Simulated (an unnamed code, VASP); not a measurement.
## Cross-check of AgCl between VASP and the unnamed code

Wanted: the spread between two codes on one cell, functional and k mesh. The cell is taken from a series of VASP runs on this material, whose earlier steps may have relaxed, scaled or displaced it; both programs get it as it stands. Other levels of theory on this material are compared in a session of their own. Valence electrons are named where the data sets of a main pair hold unlike numbers.

Main program and level: unnamed code; plane waves, with VASP 6.6.1 beside it; band structure at PBE and band structure at r2SCAN, DFT+U.

### 1. Starting point

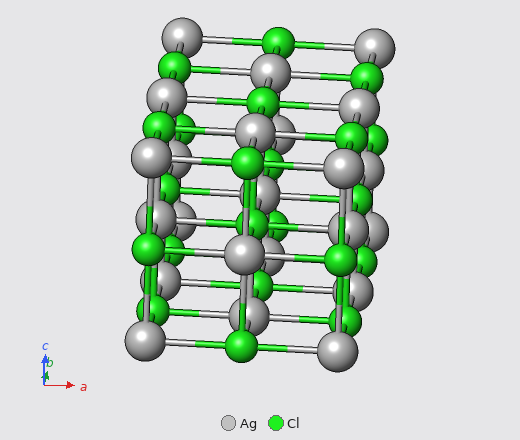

Start, viewed slightly off an axis; silver light grey, chlorine green. 1×2×1 cells are drawn. This picture shows the conventional cell, with its axes. Some periodic images of atoms are drawn too.

Coordinates:

```xyz
2
Lattice="0.0000 2.7727 2.7727 2.7727 0.0000 2.7727 2.7727 2.7727 0.0000" Properties=species:S:1:pos:R:3 pbc="T T T"
Ag    0.0000    0.0000    0.0000
Cl    2.7727    2.7727    2.7727
```

### 2. VASP: band structure, PBE

The same path points are solved in both programs, so levels can be compared one by one.

Lines of VASP's logs that name or quote its potential files are left out.

File INCAR:

```
SYSTEM = AgCl
PREC = Accurate
ENCUT = 350
EDIFF = 1E-06
NELM = 100
ISMEAR = 0
SIGMA = 0.03
LREAL = .FALSE.
ALGO = Normal
GGA = PE
NBANDS = 21
LORBIT = 11
LWAVE = .FALSE.
LCHARG = .FALSE.
KPAR = 4
```

File POSCAR:

```
AgCl
1.0
    0.0000000000      2.7726629968      2.7726629968
    2.7726629968      0.0000000000      2.7726629968
    2.7726629968      2.7726629968      0.0000000000
Ag Cl
1 1
Direct
    0.0000000000      0.0000000000      0.0000000000
    0.5000000000      0.5000000000      0.5000000000
```

File KPOINTS:

```
Automatic mesh
0
Gamma
6 6 6
0 0 0
```

File KPOINTS_OPT:

```
Line mode
10
Line-mode
Reciprocal
  0.00000000   0.00000000   0.00000000 GAMMA
  0.50000000   0.00000000   0.50000000 X

  0.50000000   0.00000000   0.50000000 X
  0.50000000   0.25000000   0.75000000 W

  0.50000000   0.25000000   0.75000000 W
  0.37500000   0.37500000   0.75000000 K

  0.37500000   0.37500000   0.75000000 K
  0.00000000   0.00000000   0.00000000 GAMMA

  0.00000000   0.00000000   0.00000000 GAMMA
  0.50000000   0.50000000   0.50000000 L

  0.50000000   0.50000000   0.50000000 L
  0.62500000   0.25000000   0.62500000 U

  0.62500000   0.25000000   0.62500000 U
  0.50000000   0.25000000   0.75000000 W

  0.50000000   0.25000000   0.75000000 W
  0.50000000   0.50000000   0.50000000 L

  0.50000000   0.50000000   0.50000000 L
  0.37500000   0.37500000   0.75000000 K

  0.62500000   0.25000000   0.62500000 U
  0.50000000   0.00000000   0.50000000 X
```

PAW data sets: Ag and Cl (PBE family, release 64).

On the command line:

```console
mpirun -np 4 vasp_std
```

Numbers of over 12 decimals in the logs are rounded to 6 here.

Output:

```text
[banner, memory and clock lines left out]
running    4 mpi-ranks, on    1 nodes
 distrk:  each k-point on    1 cores,    4 groups
 distr:  one band on    1 cores,    1 groups

 POSCAR found type information on POSCAR AgCl
 POSCAR found :  2 types and       2 ions
 LDA part: xc-table for (Slater+PW92), standard interpolation
 POSCAR, INCAR and KPOINTS ok, starting setup
 FFT: planning ... GRIDC
 FFT: planning ... GRID_SOFT
 FFT: planning ... GRID
 WAVECAR not read
 entering main loop
       N       E                     dE             d eps       ncg     rms          rms(c)
DAV:   1     0.797615801657E+02    0.79762E+02   -0.65868E+03   704   0.555E+02
DAV:   2    -0.272584532318E+01   -0.82487E+02   -0.75494E+02   777   0.160E+02
DAV:   3    -0.555807121963E+01   -0.28322E+01   -0.28175E+01   800   0.295E+01
DAV:   4    -0.557668396824E+01   -0.18613E-01   -0.18610E-01   757   0.260E+00
DAV:   5    -0.557689403555E+01   -0.21007E-03   -0.21007E-03   844   0.267E-01    0.616E+00
DAV:   6    -0.539855035221E+01    0.17834E+00   -0.11934E-01   825   0.483E+00    0.407E+00
DAV:   7    -0.539353914620E+01    0.50112E-02   -0.74806E-02   782   0.144E+00    0.192E+00
DAV:   8    -0.539302316049E+01    0.51599E-03   -0.42184E-03   772   0.553E-01    0.244E-01
DAV:   9    -0.539306079934E+01   -0.37639E-04   -0.41783E-04   792   0.230E-01    0.355E-02
DAV:  10    -0.539311371557E+01   -0.52916E-04   -0.63309E-05   780   0.666E-02    0.272E-02
DAV:  11    -0.539312399556E+01   -0.10280E-04   -0.12949E-05   762   0.228E-02    0.675E-03
DAV:  12    -0.539312399386E+01    0.17001E-08   -0.50461E-07   630   0.398E-03
   1 F= -.53931240E+01 E0= -.53931240E+01  d E =-.765550E-33
 Start KPOINTS_OPT (optional k-point list driver)
k-point batch [1-16\100]
       N       E                     dE             ncg
DAV:   1     0.137075407334E+04   -0.49725E+04      720
DAV:   2     0.149858326638E+02   -0.13558E+04      762
DAV:   3    -0.314199292199E+02   -0.46406E+02      810
DAV:   4    -0.317159556404E+02   -0.29603E+00      815
DAV:   5    -0.317194144970E+02   -0.34589E-02      811
DAV:   6    -0.317194705356E+02   -0.56039E-04      837
DAV:   7    -0.317194715112E+02   -0.97565E-06      718
[...]
k-point batch [97-100\100]
       N       E                     dE             ncg
DAV:   1     0.680332180809E+04   -0.18406E+04      176
DAV:   2     0.647288895470E+04   -0.33043E+03      196
DAV:   3     0.646299475284E+04   -0.98942E+01      216
DAV:   4     0.646293633865E+04   -0.58414E-01      193
DAV:   5     0.646293568205E+04   -0.65660E-03      211
DAV:   6     0.646293567206E+04   -0.99955E-05      219
DAV:   7     0.646293567190E+04   -0.15288E-06      179
```

Parts of OUTCAR (step 2):

```text
ion  position               nearest neighbor table
   1  0.000  0.000  0.000-   2 2.77   2 2.77   2 2.77   2 2.77   2 2.77   2 2.77
   2  0.500  0.500  0.500-   1 2.77   1 2.77   1 2.77   1 2.77   1 2.77   1 2.77

  LATTYP: Found a face centered cubic cell.
 ALAT       =     5.5453259936

 Subroutine GETGRP returns: Found 48 space group operations
 (whereof 48 operations were pure point group operations)

The static configuration has the point symmetry O_h .

 Found     16 irreducible k-points:

   k-points           NKPTS =     16   k-points in BZ     NKDIM =     16   number of bands    NBANDS=     21

   dimension x,y,z NGX =    24 NGY =   24 NGZ =   24
   dimension x,y,z NGXF=    48 NGYF=   48 NGZF=   48

   ENCUT  =  350.0 eV  25.72 Ry    5.07 a.u.   5.98  5.98  5.98*2*pi/ulx,y,z

   NELECT =      18.0000    total number of electrons

 k-points in reciprocal lattice and weights: Automatic mesh
   0.00000000  0.00000000  0.00000000       0.005
   0.16666667  0.00000000  0.00000000       0.037
   0.33333333  0.00000000  0.00000000       0.037
   0.50000000  0.00000000  0.00000000       0.019
   0.16666667  0.16666667  0.00000000       0.028
   0.33333333  0.16666667  0.00000000       0.111
   0.50000000  0.16666667  0.00000000       0.111
  -0.33333333  0.16666667  0.00000000       0.111
  -0.16666667  0.16666667  0.00000000       0.056
[...]
-0.33333333  0.33333333  0.16666667       0.111
  -0.33333333  0.50000000  0.16666667       0.056

 average (electrostatic) potential at core
       1 -73.1180       2 -91.4913

 E-fermi :   4.0773

 k-point     1 :       0.0000    0.0000    0.0000
  band No.  band energies     occupation
    ...
      5       1.4281      2.00000
      6       1.4281      2.00000
      7       1.5015      2.00000
      8       1.5015      2.00000
      9       1.5015      2.00000
     10       4.7303      0.00000
     11      14.6839      0.00000
     12      14.6839      0.00000
     13      14.6839      0.00000
     14      16.2078      0.00000
    ...

 k-point     2 :       0.1667    0.0000    0.0000
  band No.  band energies     occupation
    ...
      5       1.4766      2.00000
      6       1.4766      2.00000
      7       1.7188      2.00000
      8       2.5288      2.00000
      9       2.5288      2.00000
     10       5.8681      0.00000
     11      12.7185      0.00000
     12      13.9566      0.00000
     13      13.9566      0.00000
     14      15.8097      0.00000
    ...

 k-point     3 :       0.3333    0.0000    0.0000
  band No.  band energies     occupation
    ...
      5       1.6585      2.00000
      6       1.6585      2.00000
      7       1.9365      2.00000
      8       3.4430      2.00000
      9       3.4430      2.00000
     10       7.5161      0.00000
     11      10.8516      0.00000
     12      12.2213      0.00000
     13      12.2213      0.00000
     14      16.5847      0.00000
    ...

  Total        0.2964200      0.2964200      0.2964200      0.0000000      0.0000000     -0.0000000
  in kB       11.1402967     11.1402967     11.1402967      0.0000000      0.0000000     -0.0000000
  external PRESSURE =      11.1402967 kB  Pullay stress =       0.0000000 kB

  energy-cutoff  :      350.00
  volume of cell :       42.63
      direct lattice vectors                 reciprocal lattice vectors
     0.000000000  2.772662997  2.772662997    -0.180332049  0.180332049  0.180332049
     2.772662997  0.000000000  2.772662997     0.180332049 -0.180332049  0.180332049
     2.772662997  2.772662997  0.000000000     0.180332049  0.180332049 -0.180332049

 POSITION                                       TOTAL-FORCE (eV/Angst)
 -----------------------------------------------------------------------------------
      0.00000      0.00000      0.00000         0.000000     -0.000000      0.000000
      2.77266      2.77266      2.77266        -0.000000      0.000000      0.000000
 -----------------------------------------------------------------------------------
    total drift:                                0.000000     -0.000000     -0.000000

  FREE ENERGIE OF THE ION-ELECTRON SYSTEM (eV)
  ---------------------------------------------------
  free  energy   TOTEN  =        -5.3931239939 eV

  energy  without entropy=       -5.3931239939  energy(sigma->0) =       -5.39312399

 total charge
# of ion       s       p       d       tot
------------------------------------------
    1        0.199   0.139   9.369   9.707
    2        1.603   3.471   0.000   5.074
--------------------------------------------------
tot          1.801   3.610   9.369  14.781

[... 3 further parts left out ...]
```

The run ends at a pressure of 1.11 GPa.

### 3. The unnamed code: band structure, PBE

The unnamed code runs on its default PAW (the set named soft_2) files.

The same cell, functional, mesh and smearing now go to the unnamed code, which takes its cutoff from its data sets.

File input.yaml:

```yaml
crystal:
  lattice:
    - [0.0, 2.7726629968, 2.7726629968]
    - [2.7726629968, 0.0, 2.7726629968]
    - [2.7726629968, 2.7726629968, 0.0]
  atoms:
    - { symbol: Ag, position: [0.0, 0.0, 0.0] }
    - { symbol: Cl, position: [0.5, 0.5, 0.5] }
hamiltonian:
  xc: pbe
  pseudopotentials: { kind: paw }
kpoints:
  mp_grid: { grid: [6, 6, 6] }
  band_path:
    path:
      - [0.0, 0.0, 0.0]
      - [0.16667, 0.0, 0.16667]
      - [0.33333, 0.0, 0.33333]
      - [0.5, 0.0, 0.5]
      - [0.5, 0.08333, 0.58333]
      - [0.5, 0.19444, 0.69444]
      - [0.5, 0.25, 0.75]
      - [0.45833, 0.29167, 0.75]
      - [0.40278, 0.34722, 0.75]
      - [0.375, 0.375, 0.75]
      - [0.20833, 0.20833, 0.41667]
      - [0.08333, 0.08333, 0.16667]
      - [0.0, 0.0, 0.0]
      - [0.22222, 0.22222, 0.22222]
      - [0.38889, 0.38889, 0.38889]
      - [0.5, 0.5, 0.5]
      - [0.51389, 0.47222, 0.51389]
      - [0.55556, 0.38889, 0.55556]
      - [0.61111, 0.27778, 0.61111]
      - [0.61111, 0.25, 0.63889]
      - [0.56944, 0.25, 0.68056]
      - [0.51389, 0.25, 0.73611]
      - [0.5, 0.27778, 0.72222]
      - [0.5, 0.38889, 0.61111]
      - [0.5, 0.47222, 0.52778]
      - [0.48611, 0.48611, 0.52778]
      - [0.43056, 0.43056, 0.63889]
      - [0.38889, 0.38889, 0.72222]
      - [0.59722, 0.19444, 0.59722]
      - [0.55556, 0.11111, 0.55556]
      - [0.5, 0.0, 0.5]
    npoints: 1
scf:
  occupations: { method: gaussian, width: 0.03 }
  n_extra_bands: 7
output:
  forces: true
  stress: true
  eigenvalues: true
```

On the command line:

```console
dft run input.yaml --threads 2 --pin off --max-ram 4608MiB --backend cpu --events-out ev --progress --plain --runs-dir out
```

Output:

```text
scf.n_extra_bands = 7 over 13 filled bands (N_el = 26.0): the run solves 20 bands
Engine: dft, aarch64-unknown-linux-gnu
Pseudopotentials: kind: paw
Pseudopotential: Ag, paw, valence charge 19, recommended cutoff 420 eV (normal), Ag.paw
Pseudopotential: Cl, paw, valence charge 7, recommended cutoff 420 eV (normal), Cl.paw
Functional definition: PBE
  parameter kappa = 0.804
  parameter beta = 0.066725
  exchange = pbe_x(kappa = kappa, mu = beta*pi^2/3)
  correlation = pbe_c(beta = beta)
Crystal: 2 atoms, lattice volume = 42.631 Å³
Basis set: ecut = 420 eV, 869 PW (Γ), exchange–correlation on 54×54×54 points (8 copies of the dense FFT grid, shifted against one another)
Bands: 20, of which v1, the nominal top of the filled ones, is band 13 counted from 1 (12 counted from 0)
Symmetry: 48 space group operations
Space group: Fm-3m (ITA 225), of the structure as read, at distance tolerance 3.5e-5 Å
k-points: 16 of 216
Non-local potential: Ag, projectors of the file, l = 0: 3, l = 1: 2, l = 2: 2, l = 3: 1
Non-local potential: Cl, projectors of the file, l = 0: 2, l = 1: 2, l = 2: 2
PAW form: soft (Blöchl's): semilocal exchange-correlation on the pseudo side does not see the compensation charge
PAW one-centre angular grid: Ag, 590 points (default); XC on 64 Gauss nodes
PAW one-centre angular grid: Cl, 110 points (default); XC on 64 Gauss nodes
Initial density: superposition of atomic densities (neutral atoms: chi_scale 0, normalization atom), corrected by the library's trained network
Initial wavefunctions: pseudopotential atomic-orbital guess
Functional: x = pbe(κ = 0.804, μ = 0.219515), c = pbe(β = 0.066725)
SCF iter   1: F=—  HF=-8670.889804 eV  |F-HF|=—  |Δ(HF+E_count)|=         —  Δρ=5.35e-4  dr2=6.68e-5  ethr=1.77e-3  ⟨swp⟩=5.6  Hψ=1565  notcnv=0
preconditioner: auto → none  [insulator: Δε(μ)=0.906 eV  Ē_g=13.667 eV  σ=0.030 eV  W_gap=1.00  n_scr=14 (ndim 8)  ℏωp=24.1 eV  f_vac=0.036  D(μ)=0.00/eV (n_scr^D=0)  ε∞_Penn≈4.1]
SCF iter   2: F=—  HF=-8670.890441 eV  |F-HF|=—  |Δ(HF+E_count)|=   6.36e-4  Δρ=2.22e-4  dr2=1.14e-5  ethr=2.57e-7  ⟨swp⟩=2.9  Hψ=739  notcnv=0  defer=17
SCF iter   3: F=—  HF=-8670.890454 eV  |F-HF|=—  |Δ(HF+E_count)|=   1.33e-5  Δρ=9.99e-5  dr2=1.41e-6  ethr=4.37e-8  ⟨swp⟩=2.0  Hψ=418  notcnv=0  defer=17
iter 4 did not close the SCF: its close was put off for the readings that it lacked (scf_convergence_deferred on its scf_iter line)
SCF iter   4: F=-8670.890459 eV  HF=-8670.890459 eV  |F-HF|=4.02e-7  |Δ(HF+E_count)|=   5.06e-6  Δρ=2.23e-5  dr2=8.37e-8  ethr=5.44e-9  ⟨swp⟩=2.0  Hψ=415  notcnv=0  defer=17
iter 5 did not close the SCF: its close was put off for the readings that it lacked (scf_convergence_deferred on its scf_iter line)
SCF iter   5: F=-8670.890460 eV  HF=-8670.890460 eV  |F-HF|=5.42e-10  |Δ(HF+E_count)|=   4.40e-7  Δρ=4.45e-6  dr2=5.91e-9  ethr=3.22e-10  ⟨swp⟩=2.0  Hψ=422  notcnv=0  defer=17
SCF iter   6: F=-8670.890460 eV  HF=-8670.890460 eV  |F-HF|=1.46e-9  |Δ(HF+E_count)|=   3.32e-9  Δρ=2.44e-6  dr2=2.19e-9  ethr=2.27e-11  ⟨swp⟩=4.9  Hψ=1290  notcnv=0
SCF 1 converged in 6 iterations: F = -8670.890460 eV  dr2 = 2.19e-9
  greatest PAW one-centre occupation: 1.000 electrons in one spin orbital (limit 2), on the Ag atom at site 0 (counted from 0), in its partial waves of l = 0
NSCF: frozen V_eff on 31 k-points
SCF converged after 6 iterations
Free energy (F): -8670.890460 eV
Harris-Foulkes:  -8670.890460 eV  (|F-HF|=1.46e-9)
Internal energy: -8670.890460 eV  (E = F + TS)
E sigma→0 (E₀):  -8670.890460 eV
Fermi energy:    8.569120 eV
--- Per-component energies (eV) ---
  E_band       = -358.261637
  E_kinetic    = 689.411244
  E_local      = -3209.802780  (includes V_loc(G=0)·N_el)
  E_nonlocal   = 112.625838
  E_hartree    = 1408.807490
  E_xc         = -290.095035
  E_vxc        = -354.328353  (∫ρ·V_xc dr)
  E_paw        = -4564.837382  (= ΣΔE_a)
  E_vpaw       = -413.779538  (= ΣTr[D̂ρ^β])
  E_aug_tail   = 0.000409  (compensation charges beyond the density's cutoff)
  E_ewald      = -2817.000242
  E_smearing   = -0.000000  (= −TS)
  E_closure    = 0.000000  (closes the sum)
  Σ components = -8670.890460   (vs F -8670.890460, Δ=0.00e0)
--- Forces (eV/Å), atoms counted from 1 ---
  atom   1  Ag    -0.00000000     0.00000000    -0.00000000
  atom   2  Cl     0.00000000     0.00000000     0.00000000
  max |Σ_I F_I| component: 4.93e-30 eV/Å
--- Stress (GPa, compression-positive) ---
        1.647700       0.000000       0.000000
        0.000000       1.647700       0.000000
       -0.000000      -0.000000       1.647700
  P = ⅓ Tr σ = 1.6477 GPa (16.477 kbar)
--- Band table (eV; the first three rows and the last of 16) ---
  k-point 0: bands = [... 9 lower, 5.7093, 5.7924, 5.7924, 5.7924, 9.0237, 18.8089, 18.8089, 18.8089, ... 3 higher]
  k-point 1: bands = [... 9 lower, 5.7593, 6.0031, 6.8146, 6.8146, 10.1610, 16.9456, 18.1409, 18.1409, ... 3 higher]
  k-point 2: bands = [... 9 lower, 5.9407, 6.2199, 7.7275, 7.7275, 11.8053, 15.1227, 16.4373, 16.4373, ... 3 higher]
  k-point 15: bands = [... 9 lower, 6.1472, 6.1548, 6.1788, 6.8047, 11.6790, 15.8847, 16.2725, 17.0213, ... 3 higher]
```

Run time: 0.72 s. Hardware: 2 threads of Arm Neoverse V2, shared host; peak memory 0.28 GiB.

In the SCF lines HF is the Harris–Foulkes energy and dr2 the Hartree energy of the density residual, in eV; the loop may stop once dr2 is under the threshold and the program's other checks hold. Hψ counts applications of the Hamiltonian.

### 4. Comparison

Known differences besides the potentials themselves: the data sets hold 26 valence electrons in the unnamed code (on its default PAW (the set named soft_2) files) and 18 in VASP; the cutoff is 420 eV in the unnamed code and 350 eV in VASP; VASP leaves aspherical gradient terms in its spheres out (LASPH is not set), the unnamed code keeps them. Total energies have different zeros and are not compared.

Compared:

```csv
quantity,unnamed code,VASP,difference
pressure (GPa),1.65,1.11,+0.53
gap over the path points (eV),0.911,0.902,+0.009
```

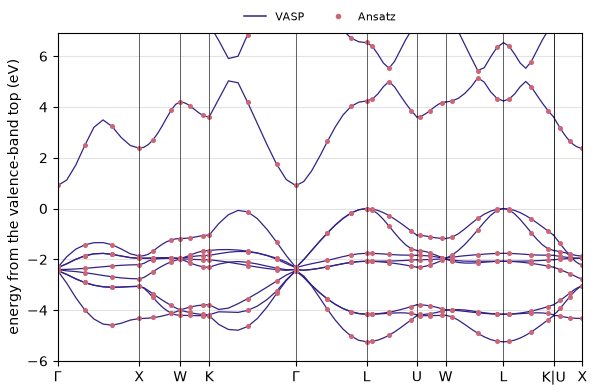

Bands from VASP (lines) and levels from the unnamed code (dots). Dots without a line are higher empty bands that the VASP plot leaves out.

Levels at points of the path, from each program's valence-band top (eV; 4 filled, then empty):

```csv
k (reciprocal lattice),unnamed code,VASP
0.000 0.000 0.000,-2.40 -2.32 -2.32 -2.32 0.91 10.70 10.70,-2.40 -2.33 -2.33 -2.33 0.90 10.86 10.86
0.167 0.000 0.167,-2.36 -1.86 -1.86 -1.43 2.50 8.81 9.34,-2.35 -1.86 -1.86 -1.43 2.49 8.87 9.43
0.333 0.000 0.333,-2.26 -1.80 -1.80 -1.43 3.23 7.50 8.29,-2.26 -1.80 -1.80 -1.42 3.23 7.51 8.36
0.500 0.000 0.500,-2.21 -1.96 -1.96 -1.87 2.38 7.96 8.64,-2.21 -1.96 -1.96 -1.87 2.38 8.02 8.63
0.500 0.083 0.583,-2.01 -1.96 -1.95 -1.68 2.71 7.87 8.49,-2.00 -1.96 -1.94 -1.68 2.71 7.93 8.49
0.500 0.194 0.694,-1.96 -1.96 -1.94 -1.24 3.87 7.78 8.05,-1.96 -1.96 -1.94 -1.24 3.88 7.81 8.06
0.500 0.250 0.750,-1.99 -1.96 -1.96 -1.18 4.19 7.86 7.86,-1.99 -1.96 -1.96 -1.18 4.20 7.89 7.89
0.458 0.292 0.750,-2.00 -1.90 -1.84 -1.15 4.04 7.49 7.98,-2.00 -1.90 -1.84 -1.15 4.04 7.52 8.00
0.403 0.347 0.750,-2.02 -1.85 -1.68 -1.07 3.67 7.26 8.10,-2.01 -1.85 -1.68 -1.07 3.68 7.29 8.11
0.375 0.375 0.750,-2.02 -1.84 -1.65 -1.05 3.61 7.24 8.12,-2.02 -1.84 -1.65 -1.05 3.61 7.26 8.13
```

Among the levels compared at these points, filled levels agree within 7 meV and empty ones within 159 meV.

(Continued in part 2 of 2.)

[Lines on the potential files, build, host, timing and source positions are cut from VASP's logs without a mark.]

[Logs are printed without paths, hosts, clocks, repeated set-up lines and the standing remarks that a program may print on its own settings, such as how far it seeks lower states.]

[Hosts, paths, dates, database ids (printed as entryN), source tags and the programs' standing remarks are cut or masked in the printed files.]
